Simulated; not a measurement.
# Ba2DySbO6: unfolded bands, part 2 of 2

Wanted: the spectral function A(k,E) of Ba2DySbO6 along the parent's path. Spin–orbit coupling is left out of the bands unless a step names it.

DFT, LDA+U, plane-wave PAW, default files, scalar-relativistic.

So far: The structure; Effective bands.

In doubt: a part-filled 4f shell, where there is one, can sit in one of many states, so energies may not be the lowest and differences between runs may mislead; derivatives with an open 4f shell can jump between states, which bears on forces and vibrations.

## 2. Effective bands (continued)

The electronic bands at the labelled points (eV, zero at the valence-band maximum; # counts the bands kept):

```
    point  up #28  up #29  up #30  up #31  down #23  down #24  down #25  down #26
        Γ   -0.46    0.00    0.00    0.00     -0.45      0.00      0.00      0.00
        X   -1.07   -0.79   -0.78   -0.05     -1.01     -0.82     -0.67     -0.05
        U   -0.85   -0.85   -0.75   -0.18     -0.83     -0.77     -0.71     -0.19
jump to K   -0.85   -0.85   -0.75   -0.18     -0.86     -0.83     -0.65     -0.18
        Γ   -0.46    0.00    0.00    0.00     -0.45      0.00      0.00      0.00
        L   -0.72   -0.31   -0.28   -0.27     -0.72     -0.43     -0.38     -0.30
        W   -1.07   -0.95   -0.38   -0.38     -0.91     -0.87     -0.39     -0.35
        X   -1.07   -0.79   -0.78   -0.05     -1.01     -0.82     -0.67     -0.05
```

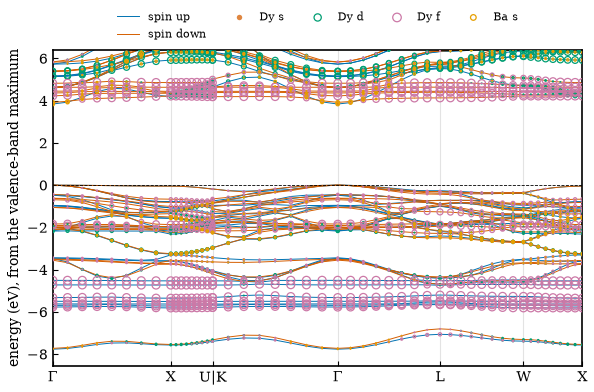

Electronic bands along the path; the two colours are the two spins; dots are coloured as in the legend, and their area grows with the weight.

Peaks of A(k,E) at the labelled points: for each region the eleven nearest the zero at most, each over 6 % of that point's highest, and the highest may be left out; weight and spread sum the levels within three half widths or 0.3 eV, so near peaks share levels. Peaks of the spectral function:

```
point  weight on  E (eV)  A (1/eV)  weight near the peak  rms spread of levels (eV)
    Γ      total   -5.63     3.117                 2.594                      0.158
    Γ      total   -4.61     1.727                 1.023                      0.108
    Γ      total   -3.49     6.771                 4.234                      0.037
    Γ      total   -1.91     3.248                 1.967                      0.113
    Γ      total   -0.97     9.175                  10.9                      0.242
    Γ      total   -0.55     9.611                 11.19                      0.266
    Γ      total    3.93     3.033                 2.619                      0.245
    Γ      total    4.61      9.27                  8.86                      0.286
    Γ      total    5.19     7.127                  10.2                      0.342
    X      total   -5.65     2.959                 2.545                      0.162
    X      total   -4.61     1.809                 1.021                      0.098
    X      total   -3.63     5.025                 3.706                       0.14
    X      total   -1.23     10.98                 10.71                      0.245
    X      total    4.35     3.808                 3.475                      0.217
    M      total   -5.65     2.871                 2.455                      0.162
    M      total   -4.63     1.725                 0.979                      0.098
    M      total   -3.27     5.024                 4.294                       0.19
    M      total   -2.01     9.316                 7.255                      0.174
    M      total   -0.81      5.35                 4.755                      0.206
    M      total   -0.05     3.628                 1.906                      0.001
    M      total    4.35     3.839                 3.525                      0.217
    R      total   -5.63     2.903                 2.406                      0.156
    R      total   -4.65     1.588                 0.977                      0.108
    R      total   -3.49     3.147                 1.766                      0.037
    R      total   -2.03     14.35                 10.03                      0.081
    R      total   -0.01     9.447                 6.178                      0.121
    R      total    4.41     3.009                 3.462                       0.32
    R      total    5.77      5.81                 4.186                      0.163
```

Edge weights, by row:

```
state (among the solved points)  E (eV)   k1   k2   k3  weight
                    valence top       0  0.5  0.5  0.5   0.952
                    valence top       0    0    0    0   0.048
              conduction bottom    3.84    0    0    0   0.607
              conduction bottom    3.84  0.5  0.5  0.5   0.393
```

The DOS has structure finer than the step of the table below, so its rows give means over 2.5 eV, whole bins alone (the curve runs from -28.0 to 5.38 eV). Peaks (eV: height): total -27.92: 40, -27.62: 60, -25.12: 26.3, -10.22: 35.5; O 2p -7.32: 2.57, -3.72: 5.40, -1.92: 15.2, -0.82: 15.7; Ba 5p -10.22: 33.4; Dy 4f -5.62: 16.4, -4.72: 9.38, -4.52: 7.33, 4.48: 9.51; Dy 5d -25.12: 0.834, -17.52: 0.603, -16.12: 0.818, -1.82: 1.48.

* holds the states left over by the projection beside any projected weight of its own. The DOS by E, zero at the valence-band maximum; means over each step; 7 of 16 lines; values in states/eV/cell:

```
E (eV)  total     O 2p    Ba 5p    Dy 4f    Dy 5d    Sb 5p     O 2s
 -25.0   1.60  0.00832   1.7e-4   3.1e-4   0.0617   0.0134  0.00147
 -22.5  0.466  0.00876   4.2e-4   2.3e-4   2.5e-4  0.00180   0.0253
 -20.0   1.93   0.0392  0.00275   9.4e-4  0.00168   0.0115    0.165
 -17.5   1.10   0.0410   0.0117  0.00105   0.0743   0.0369    0.669
 -15.0   3.70   0.0301   0.0282   0.0108    0.131    0.276     2.94
 -12.5      0        0        0        0        0        0        0
 -10.0   4.80    0.126     4.50  0.00547   0.0641  0.00738   0.0744
  -7.5  0.800    0.360        0   0.0234   0.0168  0.00126    0.127
  -5.0   4.65     1.35        0     2.73   0.0864    0.308   0.0703
  -2.5   7.02     5.30        0    0.682    0.409   0.0920   0.0610
   0.0   5.53     5.03        0    0.188   0.0602   0.0133   0.0144
   2.5      0        0        0        0        0        0        0
```

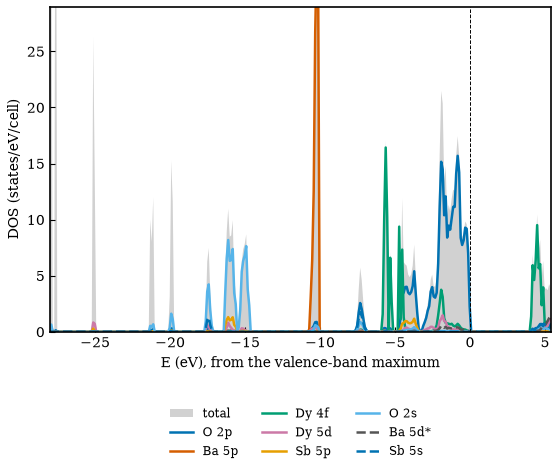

DOS against E. The peaks of deep states run off the scale.

This run's widths, added to any smearing of the DOS itself: Gaussian 0.2 eV, Lorentzian 0.1 eV plus 0.03 an eV of depth. The intensity by binding energy, zero at the valence-band maximum; values in % of the maximum within 13 eV:

```
binding energy (eV)  21.2 eV  40.8 eV  900 eV  1486.7 eV  5414.7 eV
                0.0     23.7     23.9    2.15       2.16      0.463
                2.5     30.1     28.9    6.47       7.12       1.95
                5.0     3.88     6.26    26.0       26.2       3.97
                7.5     6.54     7.50    4.15       5.86       4.65
               10.0        -     18.6    23.3       50.0       60.5
               12.5        -    0.682   0.955       1.69       1.58
               15.0        -     7.46    12.1       17.4       8.87
               17.5        -     4.02    5.09       8.00       5.91
               20.0        -     14.0    9.41       21.0       29.4
               22.5        -     1.48    1.85       3.63       4.14
               25.0        -     1.10    10.3       20.8       29.1
               27.5        -        -    66.4        101       37.5
```

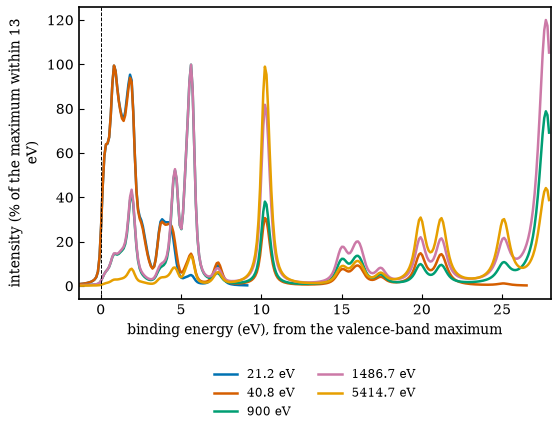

Intensity against binding energy.

Maxima picked by a test of local sharpness, so broad peaks and shoulders can be missing; peaks within 0.45 eV of a curve's cut are left out. Valence peaks, by row, the first 40 of 51 rows:

```
photon energy (eV)  binding energy (eV)  height (% of the maximum within 13 eV)  main shell  its share (%)
              21.2                7.299                                   9.429        O 2p          93.96
              21.2                5.599                                    4.94       Dy 4f           51.4
              21.2                3.799                                   30.14        O 2p          87.91
              21.2                1.849                                   95.87        O 2p          89.49
              21.2               0.8489                                     100        O 2p          96.02
              40.8                 21.2                                   14.41       Dy 5p          94.37
              40.8                 19.9                                   14.81       Dy 5p             92
              40.8                17.45                                   4.129        O 2s          59.11
              40.8                   16                                   9.263        O 2s           81.4
              40.8                 15.1                                   7.641        O 2s           88.4
              40.8                10.25                                   31.03       Ba 5p          87.99
              40.8                7.299                                    10.7        O 2p          84.44
              40.8                5.599                                   14.58       Dy 4f          83.95
              40.8                4.249                                   28.06        O 2p          88.35
              40.8                3.799                                   29.07        O 2p          92.72
              40.8                1.849                                   94.62        O 2p          92.25
              40.8               0.8489                                     100        O 2p          97.68
               900                 25.1                                    10.8       Ba 5s          72.17
               900                 21.2                                   9.549       Dy 5p          87.25
               900                 19.9                                   9.894       Dy 5p          84.34
               900                17.45                                   5.245        O 2s          73.02
               900                   16                                   13.65        O 2s          86.64
               900                15.05                                   12.32        O 2s          86.28
               900                10.25                                   38.47       Ba 5p          95.55
               900                7.249                                   5.802       Dy 4f          44.51
               900                5.599                                     100       Dy 4f          99.48
               900                4.649                                   52.19       Dy 4f          97.47
               900                1.899                                   42.27       Dy 4f          85.27
               900               0.8489                                   14.54       Dy 4f          63.18
              1487                 25.1                                   21.76       Ba 5s          78.17
              1487                 21.2                                   21.58       Dy 5p          91.38
              1487                 19.9                                   22.06       Dy 5p          89.52
              1487                17.45                                   8.227        O 2s          65.74
              1487                   16                                   20.17        O 2s          82.84
              1487                15.05                                   17.79        O 2s          84.39
              1487                10.25                                   82.61       Ba 5p          97.13
              1487                7.299                                    8.07       Sb 5s          32.29
              1487                5.599                                     100       Dy 4f          99.14
              1487                4.649                                    52.7       Dy 4f          96.18
              1487                1.899                                   43.67       Dy 4f          82.25
```

The intensity has structure finer than the step of the table below, so its rows give means over 2 eV, whole bins alone (the curve runs from -28.0 to 1.38 eV). Peaks (eV: height): O K -3.8: 27.9, -1.8: 89.3, -0.8: 99.4; O K, E along x -3.8: 27.6, -0.8: 98.4; O K, E along y -3.8: 28.0, -1.8: 89.1, -0.8: 99.9; O K, E along z -3.8: 28.0, -1.8: 89.1, -0.8: 99.9.

Shapes are the site's partial DOS without matrix elements, which overweights lines from ligand s bands. Table of intensity by emission energy less the core level's binding energy, zero at the valence-band maximum; means over each step; values in % of the unpolarised maximum:

```
emission energy less the core level's binding energy (eV)     O K  O K, E along x  O K, E along y  O K, E along z
                                                      -26  0.0907          0.0907          0.0908          0.0908
                                                      -24  0.0715          0.0712          0.0716          0.0716
                                                      -22   0.187           0.183           0.189           0.189
                                                      -20   0.316           0.320           0.314           0.314
                                                      -18   0.371           0.372           0.370           0.370
                                                      -16   0.371           0.372           0.370           0.370
                                                      -14   0.139           0.139           0.139           0.139
                                                      -12   0.225           0.225           0.225           0.225
                                                      -10    1.27            1.27            1.27            1.27
                                                       -8    3.03            3.03            3.04            3.04
                                                       -6    2.22            2.25            2.20            2.20
                                                       -4    17.7            17.6            17.8            17.8
                                                       -2    58.6            58.8            58.5            58.5
                                                        0    39.2            39.0            39.2            39.2
```

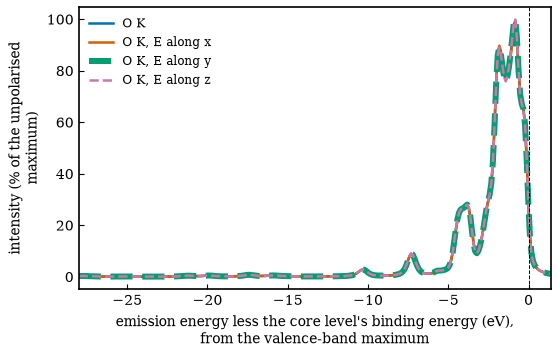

Intensity, plotted against emission energy less the core level's binding energy.

Recipe: projected DOS times atomic cross section and asymmetry factor (unpolarised light, 54.7° from the beam), occupied states only, Fermi edge at 20 K, a Lorentzian width of 0.1 eV growing by 0.03 eV per eV of binding energy, and a resolution of 0.2 eV. Curves are cut 10 eV under the photon energy, above any shell that the free atom's threshold puts out of reach, or at the lower edge of the window: 9.2 eV at 21.2 eV, 26.6 eV at 40.8 eV, 28 eV at 900 eV, 28 eV at 1486.7 eV and 28 eV at 5414.7 eV. A star in tables and legends marks shells that hold the states left over by the projection (0.9 % of the filled ones), a stand-in for orbitals that the files don't project on. Matrix elements of the solid and inelastic losses aren't modelled, nor non-dipole terms, which matter above 3 keV.

How the area divides among the shells (%):

```
 shell  21.2 eV  40.8 eV  900 eV  1486.7 eV  5414.7 eV
 Dy 5p      0.0      9.1     5.5        9.2       22.5
 Dy 5d      3.8      1.6     0.8        1.1        1.1
 Dy 4f      1.4      5.2    41.7       29.4        6.2
 Ba 5s      0.0      0.2     3.1        4.8       12.8
 Ba 5p      0.0      7.1     9.5       14.7       29.4
 Sb 5s      0.0      0.1     0.5        0.7        1.8
 Sb 5p      1.1      0.3     0.6        0.9        1.6
 Sb 4d      0.0      0.0    25.6       27.5       16.1
  O 2s      0.0      5.9     9.3        9.2        7.1
  O 2p     91.3     70.1     3.0        1.8        0.4
Ba 5d*      2.2      0.4     0.3        0.4        0.3
```

At this level the gap is 3.84 eV on the path.

## 3. What came out

| Item | Value |
| --- | --- |
| least gap of the main run, on its meshes and path | 3.84 eV |
| valence top among the solved points | 0.00 eV, weight 0.95 at (0.50, 0.50, 0.50) of the small cell's zone |
| conduction bottom among the solved points | 3.84 eV, weight 0.61 at (0.00, 0.00, 0.00) of the small cell's zone |
| weight of the stored levels near the edges (6 eV each way at most) held by levels of under half a state | 14 %, in 7.2 levels a point |
| strongest listed peak within 13 eV of the zero, at 1486.7 eV | 5.6 eV binding, mostly Dy 4f |
| strongest listed peak within 13 eV of the zero, at 21.2 eV | 0.8 eV binding, mostly O 2p |
| Dy 4f centre of the filled part | -4.48 eV (9.1 states an atom) |

In words: In Ba2DySbO6, 41 % of the unfolded weight of the stored levels near the edges (6 eV each way at most) lies in levels of weight 0.8 or more, which follow one band of the small cell, and 14 % in levels under 0.5 (counting the strongest levels, 40 or so a point); close or degenerate levels can share a band's weight without a visible splitting, and the cell has a gap of 3.84 eV. At 21.2 eV the valence spectrum has its highest listed peaks within 8.75 eV at 0.8 eV (O 2p), 1.8 eV (O 2p) and 3.8 eV (O 2p). At 1486.7 eV the valence spectrum has its highest listed peaks within 13 eV at 1.9 eV (Dy 4f), 4.6 eV (Dy 4f), 5.6 eV (Dy 4f) and 10.2 eV (Ba 5p). The shell named is the one with most of the intensity, cross sections included, not always the one with most states there. In the main run, from 1486.7 eV towards hard X-rays the Ba 5s share grows by 8 points, as its cross section falls more slowly with photon energy than those of the shells it gains on. The state is magnetic, reached from one typed start; no other magnetic start was tried. Band theory can't give the multiplets or the screened and unscreened peaks that open f shells show in photoemission, so the f part is a rough guide. Spin–orbit coupling is left out, which matters for the heavy atoms here. Semilocal Kohn–Sham gaps are too small. The cell isn't relaxed at this level (forces up to 0.44 eV/Å). The small cell is a construct: the lattice that results if the sites told apart by the superstructure are taken as alike. No such crystal need exist. Point labels of the unfolded spectra are those of the small cell's ideal zone; band tables of other cells use their own zones, and a strained cell shifts the points a little. In an ordered cell, fractional weights come from the new period, which folds the small cell's bands onto each other and mixes them.

Run time: 2.2 min on 4 threads of Intel Xeon Platinum 8259CL at 2.50GHz (Skylake/Cascade Lake), shared host (SCF, states at listed k-points, bands and DOS, LDA+U, spin-polarised, Ba2DySbO6, 10 atoms, k-mesh 6×6×6, cutoff 420 eV, dense mesh 8×8×8).

[Logs are printed without paths, hosts, clocks, repeated set-up lines and the standing remarks that a program may print on its own settings, such as how far it seeks lower states.]

[Hosts, paths, dates, database ids (printed as entryN), source tags and the programs' standing remarks are cut or masked in the printed files.]

[Maps of the electrostatic potential energy from the program leave out the sawtooth potential of an applied field or a dipole correction, so their vacuum need not be flat; work functions include it.]
